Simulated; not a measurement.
# ZnNi3C (Pm-3m): a soft mode frozen in, part 3 of 3

Aim: this structure of ZnNi3C (Pm-3m) is to be tested for unstable modes, and one is followed downhill.

DFT PBEsol, scalar-relativistic, plane waves, PAW; PAW set soft_1.

So far. Step 5 (Energy along the mode, all amplitudes (two of the runs …): The lowest of the steps tried is at 0.08 Å, 0.276 meV/atom below the parent; the bottom of the well need not coincide with a step. Step 7 (The new phase in its own primitive cell): The largest force component left is 0.046 meV/Å and the pressure is 0.000 GPa, within the tolerances set. The cell now holds 10.29 Å³/atom. The relaxed cell has a, b, c = 5.261, 5.266, 7.433 Å (conventional setting).

### Step 8. Modes of the new phase, k-mesh 10×10×6

A relaxed structure may still be a saddle point, so its zone-centre modes are computed. No field response is asked, since the mesh shows no gap.

input.yaml

```yaml
crystal:
  lattice:
    - [2.6302744622, -2.6328149941, 0.0]
    - [2.6302744622, 2.6328149941, 0.0]
    - [0.0, 0.0, 7.4329770345]
  atoms:
    - { symbol: Zn, position: [0.0050521141, 0.9949478859, 0.75] }
    - { symbol: Zn, position: [0.9949478859, 0.0050521141, 0.25] }
    - { symbol: Ni, position: [0.5, 0.0, 0.0] }
    - { symbol: Ni, position: [0.5, 0.0, 0.5] }
    - { symbol: Ni, position: [0.5137185659, 0.4862814341, 0.75] }
    - { symbol: Ni, position: [0.4862814341, 0.5137185659, 0.25] }
    - { symbol: Ni, position: [0.0, 0.5, 0.0] }
    - { symbol: Ni, position: [0.0, 0.5, 0.5] }
    - { symbol: C, position: [0.5, 0.5, 0.0] }
    - { symbol: C, position: [0.5, 0.5, 0.5] }
kpoints:
  mp_grid: { grid: [10, 10, 6] }
hamiltonian:
  xc: pbesol
  pseudopotentials: { kind: paw, paw: { folder: soft_1 }, xc_functional: pbe }
scf:
  occupations: { method: methfessel_paxton, width: 0.2 }
output:
  eigenvalues: true
phonons:
  method: dfpt
```

Run with:

```bash
$ dft run input.yaml --threads 4 --pin off --max-ram 10240MiB --backend cpu --events-out ev --progress --plain --runs-dir out
```

Numbers of over 12 decimals in the logs are rounded to 6 here.

Output:

```text
[...]
Crystal: 10 atoms, lattice volume = 102.947 Å³
Basis set: ecut = 420 eV, 2041 PW (Γ), exchange–correlation on 50×50×100 points (8 copies of the dense FFT grid, shifted against one another)
Bands: 84, of which v1, the nominal top of the filled ones, is band 70 counted from 1 (69 counted from 0)
Symmetry: 8 space group operations
k-points: 304 of 600 (irreducible under 1 space group operation, time reversal used)
[...]
SCF iter   1: F=—  HF=-41888.045286 eV  |F-HF|=—  |Δ(HF+E_count)|=         —  Δρ=7.30e-2  dr2=6.79e0  ethr=3.10e-3  ⟨swp⟩=5.1  Hψ=92118  notcnv=0  defer=74
[...]
SCF iter  15: F=-41886.028996 eV  HF=-41886.028996 eV  |F-HF|=0.00e0  |Δ(HF+E_count)|=  7.28e-12  S|Δr|=    0.00e0  Δρ=5.09e-8  dr2=1.71e-12  ethr=1.00e-12  ⟨swp⟩=12.8  Hψ=146076  notcnv=0
SCF 1 converged in 15 iterations: F = -41886.028996 eV  dr2 = 1.71e-12
[...]
DFPT response loops at Γ: preconditioner auto → Kerker (q_TF=auto, 2.872 Å⁻¹) (partly filled bands, converged f_vac=0.000); β = 1.00, the filter's whole step (`scf.mixing.beta` (0.50) is not read by the response loops under this deck's `scf.mixing.preconditioner`; to damp them name `kerker` or `kerker_dos`, under which they read `scf.mixing.beta`, and type it under 1.00, their step now; both keys bind the ground state too); Broyden in place of MSR1
SCF converged after 15 iterations
[...]
Free energy (F): -41886.028996 eV
[...]
Internal energy: -41886.016481 eV  (E = F + TS)
E sigma→0 (E₀):  -41886.025867 eV
Entropy (-TS):   -0.012515 eV (-1.252 meV/atom)
Fermi energy:    16.029157 eV
[...]
--- Band table (eV; the first three rows and the last of 304) ---
  k-point 0: bands = [... 66 lower, 15.2472, 15.2479, 15.2584, 15.5555, 16.2025, 16.2189, 18.9278, 19.2230, ... 10 higher]
  k-point 1: bands = [... 66 lower, 15.2480, 15.2850, 15.3101, 15.5283, 16.1250, 16.1432, 18.9399, 19.2019, ... 10 higher]
  k-point 2: bands = [... 66 lower, 15.2479, 15.4374, 15.4477, 15.4642, 15.9244, 15.9453, 18.9834, 19.1423, ... 10 higher]
  k-point 303: bands = [... 66 lower, 15.4618, 15.4618, 15.8026, 15.8026, 15.8076, 15.8076, 17.4633, 17.4633, ... 10 higher]
--- Phonons (Γ-DFPT): 12 representative perturbations + reference, on 304 of 600 k-points (Σ response iterations 52) ---
  k mesh reduced under 1 symmetry operation, with k and −k counted as one. Each operation leaves every solved perturbation unchanged. A smaller set is not used because it would not reduce the number of displacements times k-points to solve
  ASR residual: 3.868e-5 → 0.000e0 eV/Å²; symmetrization residual: 1.148e-5 eV/Å²
  ASR residual per site (eV/Å²): 2.33e-5 2.33e-5 2.40e-5 2.40e-5 3.87e-5 3.87e-5 2.40e-5 2.40e-5 1.23e-5 1.23e-5
  Γ frequencies (cm⁻¹): 0.00 0.00 0.00 36.12 50.36 64.66 99.74 107.13 109.45 146.94 148.93 151.21 154.06 154.32 156.31 156.62 160.82 163.61 177.51 182.46 188.80 189.37 193.65 314.24 616.79 628.55 631.40 632.43 652.89 732.30
  non-analytic LO–TO correction: not included (Born effective charges unavailable; polar crystals: no LO–TO splitting at Γ)
```

Elapsed: 22 min, on 4 threads of Intel Xeon Platinum 8375C at 2.90GHz (Ice Lake), shared host; peak memory 7.2 GiB; 85 min of CPU time.

This step gave:

```yaml
sum_rule_residual_before_enforcement: 3.87e-5 eV/Å²
point_group: mmm
highest_optical_mode_at_the_zone_centre_no_lo_to_term: 732.3 cm⁻¹
lowest_optical_zone_centre_mode: 36.12 cm⁻¹
```

Patterns of degenerate modes are one choice out of their space. The modes at Γ (shares of kinetic energy by element, %):

| mode | frequency (cm⁻¹) | symmetry | Zn % | Ni % | C % |
| --- | --- | --- | --- | --- | --- |
| 1 | 0.0 | acoustic | 26 | 69 | 5 |
| 2 | 0.0 | acoustic | 26 | 69 | 5 |
| 3 | 0.0 | acoustic | 26 | 69 | 5 |
| 4 | 36.1 | B3u | 0 | 99 | 1 |
| 5 | 50.4 | B1g | 17 | 83 | 0 |
| 6 | 64.7 | Ag | 20 | 80 | 0 |
| 7 | 99.7 | B2u | 2 | 96 | 2 |
| 8 | 107.1 | B1u | 0 | 92 | 8 |
| 9 | 109.5 | Au | 0 | 93 | 7 |
| 10 | 146.9 | B1u | 44 | 46 | 10 |
| 11 | 148.9 | B3u | 48 | 44 | 9 |
| 12 | 151.2 | B2u | 43 | 50 | 7 |
| 13 | 154.1 | B3g | 100 | 0 | 0 |
| 14 | 154.3 | B1g | 83 | 17 | 0 |
| 15 | 156.3 | Au | 0 | 99 | 1 |
| 16 | 156.6 | Ag | 80 | 20 | 0 |
| 17 | 160.8 | B3u | 5 | 95 | 0 |
| 18 | 163.6 | B2u | 11 | 89 | 0 |
| 19 | 177.5 | B1u | 21 | 72 | 7 |
| 20 | 182.5 | Au | 0 | 89 | 11 |
| 21 | 188.8 | B3u | 21 | 72 | 7 |
| 22 | 189.4 | B2u | 19 | 74 | 7 |
| 23 | 193.7 | B1u | 9 | 80 | 11 |
| 24 | 314.2 | B3g | 0 | 100 | 0 |
| 25 | 616.8 | B1u | 0 | 21 | 79 |
| 26 | 628.5 | B2u | 0 | 20 | 80 |
| 27 | 631.4 | Au | 0 | 19 | 81 |
| 28 | 632.4 | B3u | 0 | 21 | 79 |
| 29 | 652.9 | B1u | 0 | 19 | 81 |
| 30 | 732.3 | B2u | 0 | 1 | 99 |

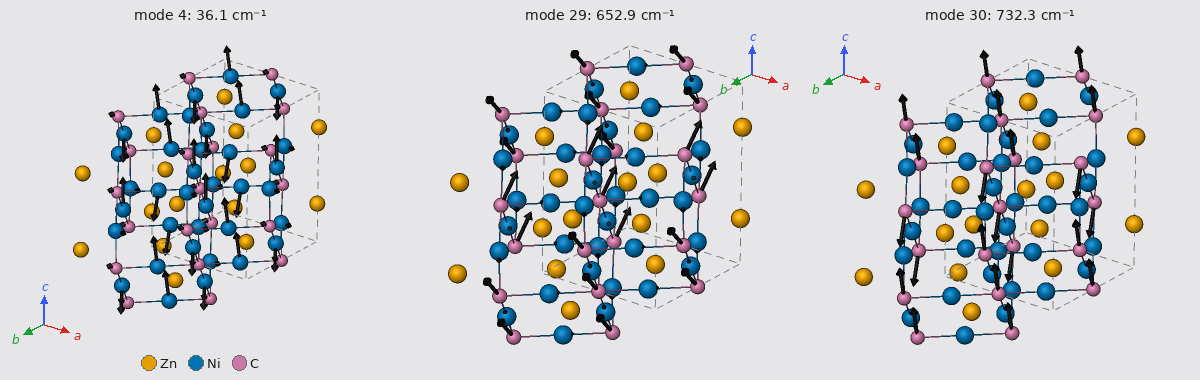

Displacement patterns of modes 4, 29 and 30 at Γ; arrows are exaggerated. 1×2×1 conventional cells are drawn. Some periodic images of atoms are drawn too.

Before it was imposed, the acoustic sum rule was missed by 3.9e-5 eV/Å². Small misses are needed for a sound result but don't prove that mesh and cutoff are converged. The lowest optical mode is real, 36.1 cm⁻¹.

### Step 9. Summary of results

```json
{"unstable mode of the parent": "q = (0, 0, -0.5), 48i cm⁻¹", "depth at the lowest point sampled": "0.276 meV/atom", "largest atomic shift at that point": "0.08 Å", "space group reached (within 0.01 Å)": "Cmcm", "energy gained over the parent (first relaxation, on the mesh of the frozen mode)": "0.289 meV/atom", "volume per atom, phase reached": "10.3 Å³", "lowest optical zone-centre mode, phase reached": "36.1 cm⁻¹", "highest optical mode at the zone centre (no LO-TO term), phase reached": "732 cm⁻¹"}
```

What this shows: Along this mode the structure falls into Cmcm, 0.289 meV/atom below the parent. At the parent's cell the well is 0.276 meV/atom deep on the steps tried, with its lowest point at a shift of 0.08 Å. Relaxing atoms and cell changes the gain by +0.01 meV/atom against the lowest step (energies at zero smearing). The new phase has no imaginary mode at the zone centre of its cell; other wavevectors were not checked. How so shallow a well moves with the k mesh was not tested. Of the 3 patterns followed to their end from this parent, this one reaches the lowest energy. Another end point lies within 1 meV/atom; how such a difference moves with mesh and cutoff was not tested. Each path keeps the symmetry of its pattern, so a lower phase may lie along a pattern not tried. The q mesh stands for a supercell only 7.4 Å across, so branches between the solved wavevectors are rough. With no gap, or one that is small against the smearing, the frequencies hang on the k mesh and the smearing, most of all near Kohn anomalies. The phonon runs are without spin polarisation, although Ni often carries a moment. The PAW files were made for PBE and serve the other functionals too.

[Logs are printed without paths, hosts, clocks, repeated set-up lines and the standing remarks that a program may print on its own settings, such as how far it seeks lower states.]

[Hosts, paths, dates, database ids (printed as entryN), source tags and the programs' standing remarks are cut or masked in the printed files.]
